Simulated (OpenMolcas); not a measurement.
# Multiconfigurational calculation, with input and output: Ti³⁺

System: Ti³⁺, among 2 point charges of −1 e at 1.78 Å, linear (D∞h), whose field is part of the energies.
Method: state-averaged SS-CASPT2, IPEA shift 0.25, imaginary shift 0.1 hartree, closed shells 3s 3p correlated, active space 1 electron in the shell 3d, basis ANO-RCC-VTZP, DKH2 scalar Hamiltonian, spin-orbit coupling by RASSI with atomic mean-field integrals (OpenMolcas).

## Results in brief

- outcome: converged
- energy of the lowest spin-free term: −853.16476 hartree
- energy of the lowest spin-orbit level: −853.16543 hartree
- CASPT2 correlation energy: −0.2685 hartree
- largest spread among components of a term: 3.7 cm⁻¹
- lowest reference weight: 0.957
- hardware: 1 thread of Arm Neoverse V1, 112 GiB of memory available, shared host
- wall time: 0.87 s

## Notes

Limits: point charges lack covalency, field too small at true ligand charges.

## Input file
```
&GATEWAY
Coord
1

Ti 0.0 0.0 0.0
Basis=ANO-RCC-VTZP
Group=XYZ
NoMove
AngMom=0.0 0.0 0.0
AMFI
XField
1 Angstrom 0
0.000000 0.000000 1.780000 -1.000000
&SEWARD
&RASSCF
FileOrb=start.orb
Symmetry=1
Spin=2
nActEl=1 0 0
Inactive=3 6
Ras2=5 0
CIRoot=5 5 1
SDav=5
CIMx=300
Iter=120 100
PrWF=0.3
OrbListing=Nothing
MaxOrb=0
>>> COPY $Project.JobIph JOB001
&RASSI
NrOfJobIphs=1 5
1 2 3 4 5
IphNames
JOB001
EJob
SpinOrbit
DIPRint=1.0
SOCoupling=1000.0
Subsets=2
Property=9
'ANGMOM' 1 'ANGMOM' 2 'ANGMOM' 3 'MLTPL  1' 1 'MLTPL  1' 2 'MLTPL  1' 3
'AMFI' 1 'AMFI' 2 'AMFI' 3
SOProperty=3
'ANGMOM' 1 'ANGMOM' 2 'ANGMOM' 3
>>> COPY JOB001 $Project.JobIph
&CASPT2
Multistate=5 1 2 3 4 5
NoMult
Frozen=2 3
IPEA=0.25
Imaginary=0.1
MaxIter=60
WThr=0.0 0.3 0.05
PrWF=0.5
NoMix
```

The file start.orb holds starting orbitals from an earlier step. A driver script formed the levels outside the program, from RASSI's spin-orbit matrix and the CASPT2 energies (for multi-state variants, the effective Hamiltonian), averaged over the components of each term or state. The log and the time are those of the CASPT2 step.

Command:
```bash
OMP_NUM_THREADS=1 MOLCAS_MEM=1689 MOLCAS_PROJECT=a pymolcas a.inp > a.log  # once for each step of the input, in one work folder
```

## Output (extracts)
```
--- CASPT2 ---
Orbital specifications:
      -----------------------

      Symmetry species                           1   2
                                                ag  au
      Frozen orbitals                            2   3
      Inactive orbitals                          1   3
      Active orbitals                            5   0
      Secondary orbitals                        22  23
      Deleted orbitals                           0   0
      Number of basis functions                 30  29
Type of calculation                        SS-CASPT2
      Fock operator                              state-specific
      IPEA shift                                 0.25
      Real shift                                 0.00
      Imaginary shift                            0.10
      The input orbitals will be transformed to quasi-canonical
Reference energy:        -852.8962837752
      E2 (Non-variational):      -0.2683963072
      Shift correction:          -0.0000873335
      E2 (Variational):          -0.2684836407
      Total energy:            -853.1647674159
      Residual norm:              0.0000000420
      Reference weight:           0.95722
      Contributions to the CASPT2 correlation energy
      Active & Virtual Only:          0.0000000000
      One Inactive Excited:          -0.0544017250
      Two Inactive Excited:          -0.2139945822
Reference energy:        -852.8962837752
      E2 (Non-variational):      -0.2683792709
      Shift correction:          -0.0000872974
      E2 (Variational):          -0.2684665683
      Total energy:            -853.1647503435
      Residual norm:              0.0000000419
      Reference weight:           0.95723
      Contributions to the CASPT2 correlation energy
      Active & Virtual Only:          0.0000000000
      One Inactive Excited:          -0.0543846887
      Two Inactive Excited:          -0.2139945822
::    CASPT2 Root  1     Total energy:   -853.16476742
::    CASPT2 Root  2     Total energy:   -853.16475034
::    CASPT2 Root  3     Total energy:   -853.13188301
::    CASPT2 Root  4     Total energy:   -853.13188301
::    CASPT2 Root  5     Total energy:   -853.11138091
```

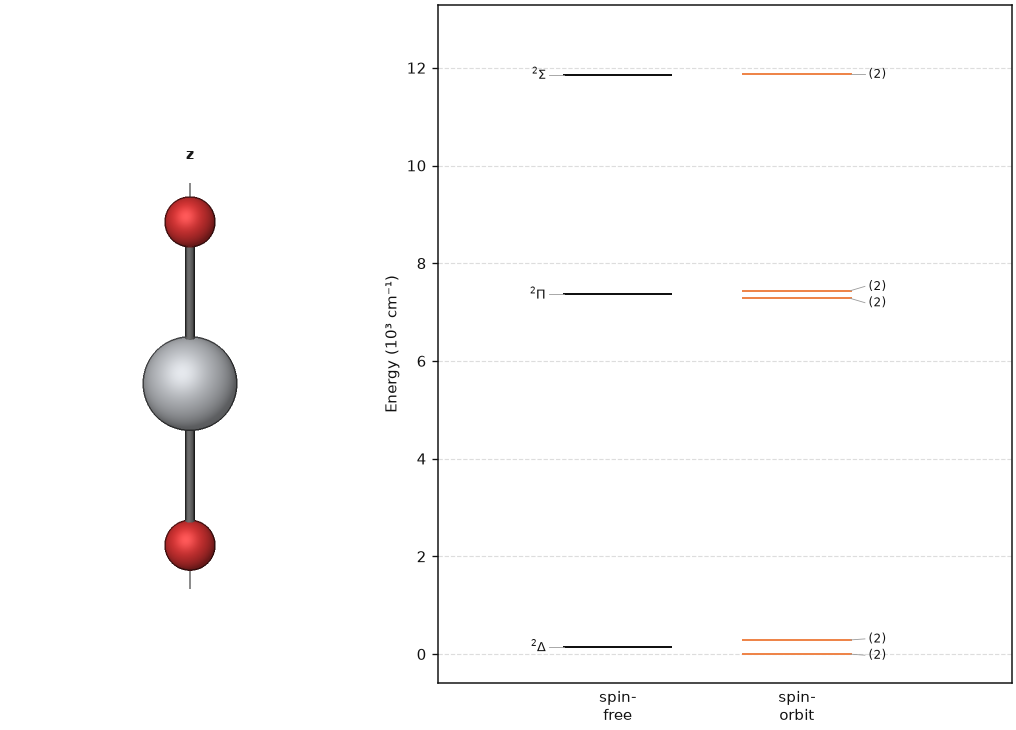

Ti³⁺ (3d) among 2 point charges of −1 e at 1.78 Å, arranged as: linear (D∞h), with its levels. Labels give the representation in O, Td, D4 or D3 as the site allows (double group for half-integer spin) where it could be assigned and, in brackets, the degeneracy; spin-free states, where drawn, share the zero of the spin-orbit levels. The ground level is a Kramers doublet, 100 % from states of spin multiplicity 2. Its principal g values are 0.00, 0.00 and 2.00, easy-axis. The next level lies at 292 cm⁻¹. The lowest spin-free state is ²Δ, from the free-ion D term; of the same spin there follow at 7,220 cm⁻¹ (²Π) and 11,700 cm⁻¹ (²Σ) above it.
